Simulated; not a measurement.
# Hg₂I₂ seen along its three axes

Hg₂I₂, tetragonal, space group I4/mmm (No. 139), a = 4.651 Å and c = 11.628 Å. The picture shows the structure after relaxing cell and atoms with PBEsol with D3(BJ) dispersion.

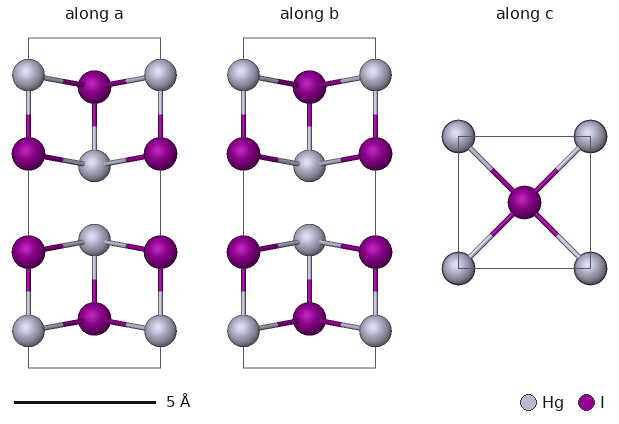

Down c the outline of the cell is a square, 4.65 Å on a side. The other two views show the cell's height c = 11.63 Å.

Atoms that lie behind one another merge in such a view: the 20 balls drawn show at 12 places down a, 12 places down b and 5 places down c.

Run time: 14 s on 4 threads of Arm Neoverse V2, shared host (cell relaxation, PBEsol+D3(BJ), HgI, 4 atoms, k-mesh 8×8×8, cutoff 420 eV).
